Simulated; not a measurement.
Single-point calculation of LiBr

The run: single-point calculation of LiBr (I4/mmm, 2 atoms in the cell). Method and program: DFT, PBEsol, all-electron LAPW, Dirac equation with spin-orbit coupling; levels at fixed fractional wave vectors of a strained or displaced cell.

The structure derives from an entry of the Crystallography Open Database. It belongs to a series of runs on one base structure; here: film at in-plane strain -0.005. Figures and captions count atoms from 1; the log counts them from 0 in places.

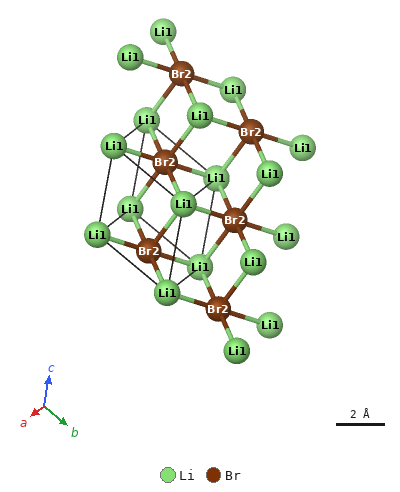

Fig. 1: The input geometry (ball-and-stick view of the reduced cell, repeated 1 × 2 × 2, seen slightly off an axis; atoms are numbered from 1 in the order of the input). Near neighbours in the crystal (not all of them lie inside the picture): Li has 6 Br at 2.69 to 2.71 Å; Br has 6 Li at 2.69 to 2.71 Å.

### Input file
```yaml
crystal:
  lattice:
    - [2.6925946741, 2.6925946741, 0.0]
    - [-2.6925946741, 2.6925946741, 0.0]
    - [0.0, 2.6925946741, 2.7142436765]
  atoms:
    - { symbol: Li, position: [0.0, 0.0, 0.0] }
    - { symbol: Br, position: [0.5, 0.5, 0.0] }
kpoints:
  mp_grid: { grid: [8, 8, 8] }
scf:
  occupations: { method: fixed }
  convergence: { dr2_threshold: 1.0e-10 }
hamiltonian:
  xc: pbesol
  pseudopotentials: { kind: all_electron, lapw: { basis_error: 0.0005 } }
magnetization:
  noncollinear: true
  spin_orbit: true
output:
  forces: true
  stress: true
  eigenstates:
    kpoints:
      - [0.0, 0.0, 0.0]
      - [0.5, 0.0, 0.0]
      - [0.0, 0.5, 0.5]
      - [0.0, -0.5, 0.0]
      - [0.5, 0.0, 0.5]
      - [-0.5, -0.5, -0.5]
      - [-0.5, 0.5, 0.0]
      - [0.0, 0.0, -0.5]
  eigenvalues: true
```

Run on 1 thread of Arm Neoverse V2, 24 GiB of memory available, shared host.

Command:
```bash
dft run input.yaml --threads 1 --pin off --max-ram 3072MiB --backend cpu --events-out ev --progress --plain --runs-dir out
```

### Output
```
LAPW: plane waves up to 6.585 Å⁻¹, error target 5.0e-4 eV per atom; Dirac's equation on spinors; Li in spheres of 1.158 Å, 3 of its electrons in bands; Br in spheres of 1.534 Å, 25 of its electrons in bands (how accurate: hamiltonian.pseudopotentials.lapw.basis_error, Limitations)
Engine: dft, aarch64-unknown-linux-gnu
Pseudopotentials: kind: all_electron
Pseudopotential: Li, LAPW, valence charge 3, lapw/all_electron/dirac/gaussian/Li, Dirac's equation, gaussian nucleus
Pseudopotential: Br, LAPW, valence charge 25, lapw/all_electron/dirac/gaussian/Br, Dirac's equation, gaussian nucleus
Functional definition: PBEsol
  exchange = pbesol_x
  correlation = pbesol_c
davidson cushion auto → on  (no smearing: the cushion is to keep the highest requested band from converging to the state above it; pin scf.eigensolver.cushion to override)
non-collinear run that drives no moment, with spin-orbit: no starting moment large enough to seed its density (crystal.atoms[].spin), no starting occupations that ask for one, no magnetisation constraint and no magnetic field, so the semilocal B_xc is pinned to zero
Crystal: 2 atoms, lattice volume = 39.357 Å³
Basis set: ecut = 165.2251223362424 eV, 177 PW (Γ), exchange–correlation at level 2
Bands: 36, of which v1, the nominal top of the filled ones, is band 28 counted from 1 (27 counted from 0)
Symmetry: 16 space group operations + 16 with time reversal
Magnetic group: BNS 139.532 (UNI 1192), of the structure as read, at distance tolerance 3.4e-5 Å
k-points: 59 of 512
Non-local potential: Li, projectors of the file, none
Non-local potential: Br, projectors of the file, none
Initial density: superposition of atomic densities (chi_scale 0.1, normalization cell, long waves kept (reshape's long-wave potential 0.00 eV rms))
Initial wavefunctions: plane waves of lowest kinetic energy (no species holds an atomic orbital)
Functional: x = pbesol(κ = 0.804, μ = 0.12345679012345678), c = pbesol(β = 0.046)
iter 1 solved again at ethr=2.55e-4 eV; its pass at ethr=1.00e-1 eV (dr2=7.15e-2 eV) is discarded
SCF iter   1: F=—  HF=-71089.468495 eV  |F-HF|=—  |Δ(HF+E_count)|=         —  Δρ=1.09e-2  dr2=7.13e-2  dr2_m=0.00e0 (ungated)  ethr=2.55e-4  |M|=0.00e0 ∫|m|=0.00e0 μB  β_m=0.30  ⟨swp⟩=2.8  Hψ=13690  notcnv=0
preconditioner: auto → none  [insulator: Δε(μ)=4.940 eV  Ē_g=13.261 eV  n_scr=14 (ndim 8)  ℏωp=16.7 eV  f_vac=0.000  ε∞_Penn≈2.6]
SCF iter   2: F=—  HF=-71089.450520 eV  |F-HF|=—  |Δ(HF+E_count)|=   1.80e-2  Δρ=6.59e-3  dr2=2.55e-2  dr2_m=0.00e0 (ungated)  ethr=2.55e-4  |M|=0.00e0 ∫|m|=0.00e0 μB  β_m=0.48  ⟨swp⟩=2.0  Hψ=6372  notcnv=0
iter 3 solved again at ethr=3.96e-6 eV; its pass at ethr=9.09e-5 eV (dr2=1.11e-3 eV) is discarded
SCF iter   3: F=—  HF=-71089.450020 eV  |F-HF|=—  |Δ(HF+E_count)|=   5.00e-4  Δρ=1.45e-3  dr2=1.11e-3  dr2_m=0.00e0 (ungated)  ethr=3.96e-6  |M|=0.00e0 ∫|m|=0.00e0 μB  β_m=0.57  ⟨swp⟩=2.0  Hψ=11374  notcnv=0
SCF iter   4: F=—  HF=-71089.450795 eV  |F-HF|=—  |Δ(HF+E_count)|=         —  Δρ=2.17e-4  dr2=2.21e-5  dr2_m=0.00e0 (ungated)  ethr=3.96e-6  |M|=0.00e0 ∫|m|=0.00e0 μB  β_m=0.58  ⟨swp⟩=3.0  Hψ=6922  notcnv=0
the basis was enlarged: its passes take 740.7 KiB over the memory plan, 1 of 1 planned eigensolver slots
SCF iter   5: F=—  HF=-71089.450827 eV  |F-HF|=—  |Δ(HF+E_count)|=   3.18e-5  Δρ=2.70e-5  dr2=3.38e-7  dr2_m=0.00e0 (ungated)  ethr=7.88e-8  |M|=0.00e0 ∫|m|=0.00e0 μB  β_m=0.72  ⟨swp⟩=3.5  Hψ=7236  notcnv=0
SCF iter   6: F=—  HF=-71089.450827 eV  |F-HF|=—  |Δ(HF+E_count)|=   7.50e-7  Δρ=2.51e-6  dr2=2.03e-9  dr2_m=0.00e0 (ungated)  ethr=1.21e-9  |M|=0.00e0 ∫|m|=0.00e0 μB  β_m=0.83  ⟨swp⟩=4.0  Hψ=7374  notcnv=0
SCF iter   7: F=-71089.450827 eV  HF=-71089.450827 eV  |F-HF|=2.18e-10  |Δ(HF+E_count)|=   8.59e-9  Δρ=4.27e-7  dr2=6.72e-11  dr2_m=0.00e0 (ungated)  ethr=7.27e-12  |M|=0.00e0 ∫|m|=0.00e0 μB  ⟨swp⟩=4.0  Hψ=7652  notcnv=0  defer=6
SCF 1 converged in 7 iterations: F = -71089.450827 eV  dr2 = 6.72e-11
NSCF: frozen V_eff on 8 k-points
SCF converged after 7 iterations
Magnetization: |M| = 0.0000 μB,  M = (+0.0000, +0.0000, +0.0000) μB
Absolute magnetization: 0.0000 μB (∫|m|)
  site 0: m = (+0.0000, +0.0000, +0.0000) μB, |m| = 0.0000 μB  (R = 1.16 Å)
  site 1: m = (+0.0000, +0.0000, +0.0000) μB, |m| = 0.0000 μB  (R = 1.53 Å)
Free energy (F): -71089.450827 eV
Harris-Foulkes:  -71089.450827 eV  (|F-HF|=2.18e-10)
Internal energy: -71089.450827 eV  (E = F + TS)
E sigma→0 (E₀):  -71089.450827 eV
Fermi energy:    4.203895 eV
--- Per-component energies (eV) ---
  E_band       = -2051.628159
  E_kinetic    = 72881.247836
  E_xc         = -2514.505509
  E_electrostatic = -141456.193155  (all electrons and nuclei)
  E_smearing   = -0.000000  (= −TS)
  E_closure    = 0.000000  (closes the sum)
  E_atoms      = -71082.529335  (free atoms, spherical and without spin; not in F)
  Σ components = -71089.450827   (vs F -71089.450827, Δ=0.00e0)
  Basis errors (estimates in eV, not in F): energy 2.2e-4 per atom: plane waves 2.0e-4 (1.0e-4 summed), levels above the bands 0.0e0, relativity 6.0e-9, radial functions 2.0e-5, core shells 4.5e-15; eigenvalues (radial functions only) 2.6e-6; not estimated: angular momenta, meshes, grids; target (lapw.basis_error) 5.0e-4; muffin-tin radii Li 1.158 Å, Br 1.534 Å
--- Forces (eV/Å), atoms counted from 1 ---
  atom   1  Li     0.00000000     0.00000000     0.00000000
  atom   2  Br    -0.00000000     0.00000000     0.00000000
  max |Σ_I F_I| component: 1.97e-31 eV/Å
--- Stress (GPa, compression-positive) ---
        0.278762       0.000000       0.000000
        0.000000       0.278762       0.000000
        0.000000       0.000000      -0.012129
  P = ⅓ Tr σ = 0.1818 GPa (1.818 kbar)
--- Band table (eV; the first three rows and the last of 59) ---
  k-point 0: bands = ["-225.7498", "-225.7498", "-166.0330", "-166.0330", "-159.1999", "-159.1999", "-159.1997", "-159.1997", "-55.5630", "-55.5630", "-55.5627", "-55.5627", "-54.4788", "-54.4788", "-54.4784", "-54.4784", "-54.4773", "-54.4773", "-39.6271", "-39.6271", "-9.6421", "-9.6421", "3.6375", "3.6375", "4.1871", "4.1871", "4.2039", "4.2039", "9.0287", "9.0287", "14.4167", "14.4167", "14.4786", "14.4786", "14.4892", "14.4892"]
  k-point 1: bands = ["-225.7498", "-225.7498", "-166.0330", "-166.0330", "-159.1999", "-159.1999", "-159.1997", "-159.1997", "-55.5630", "-55.5630", "-55.5627", "-55.5627", "-54.4788", "-54.4788", "-54.4784", "-54.4784", "-54.4773", "-54.4773", "-39.6268", "-39.6268", "-9.5456", "-9.5456", "3.2632", "3.2632", "3.7747", "3.7747", "3.9664", "3.9664", "9.8762", "9.8762", "13.3966", "13.3966", "13.8055", "13.8055", "14.6094", "14.6094"]
  k-point 2: bands = ["-225.7498", "-225.7498", "-166.0330", "-166.0330", "-159.1999", "-159.1999", "-159.1997", "-159.1997", "-55.5630", "-55.5630", "-55.5626", "-55.5626", "-54.4788", "-54.4788", "-54.4784", "-54.4784", "-54.4772", "-54.4772", "-39.6261", "-39.6261", "-9.2936", "-9.2936", "2.2101", "2.2101", "3.2028", "3.2028", "3.4888", "3.4888", "11.3058", "11.3058", "12.0580", "12.0580", "12.4011", "12.4011", "15.1881", "15.1881"]
  k-point 58: bands = ["-225.7498", "-225.7498", "-166.0330", "-166.0330", "-159.1999", "-159.1999", "-159.1997", "-159.1997", "-55.5629", "-55.5629", "-55.5626", "-55.5626", "-54.4788", "-54.4788", "-54.4784", "-54.4784", "-54.4772", "-54.4772", "-39.6251", "-39.6251", "-8.8694", "-8.8694", "1.4567", "1.4567", "1.7285", "1.7285", "2.7890", "2.7890", "12.1122", "12.1122", "12.5748", "12.5748", "13.4172", "13.4172", "13.5453", "13.5453"]
```

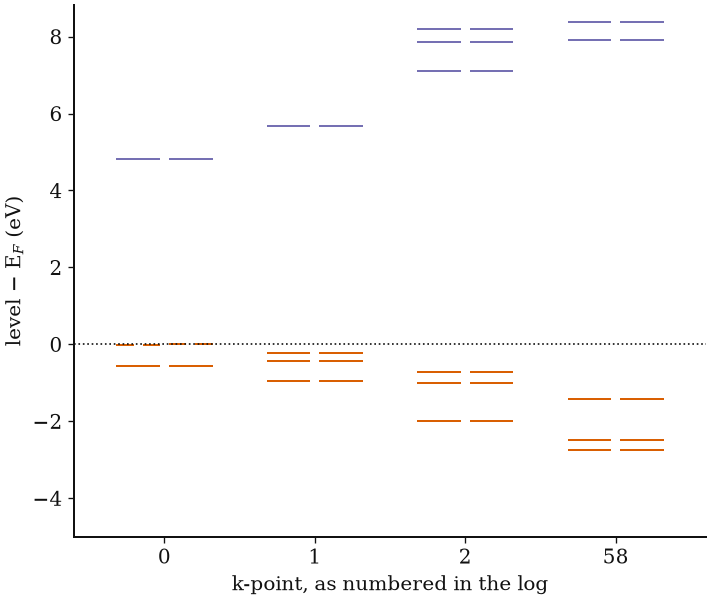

Fig. 2: Kohn–Sham levels near the Fermi level (dotted) at the few k-points that the log prints; levels within 0.02 eV of each other stand side by side. Among these points the highest filled and lowest empty levels are 4.82 eV apart, which is the gap on the mesh.

### Summary

| quantity | value |
| --- | --- |
| outcome | converged |
| space group (tolerance 0.01 Å) | I4/mmm (139) |
| electrons in bands (core shells apart) | 28 |
| free energy | −71089.4508 eV |
| Fermi energy | 4.204 eV |
| gap on the k-point mesh | 4.82 eV |
| net moment of the cell | 0.00 μB |
| integrated absolute moment | 0.00 μB |
| pressure | 0.18 GPa |
| largest force (length of the vector) | under 0.001 eV/Å |
| wall time | 61 s |
| peak memory | 0.39 GiB |
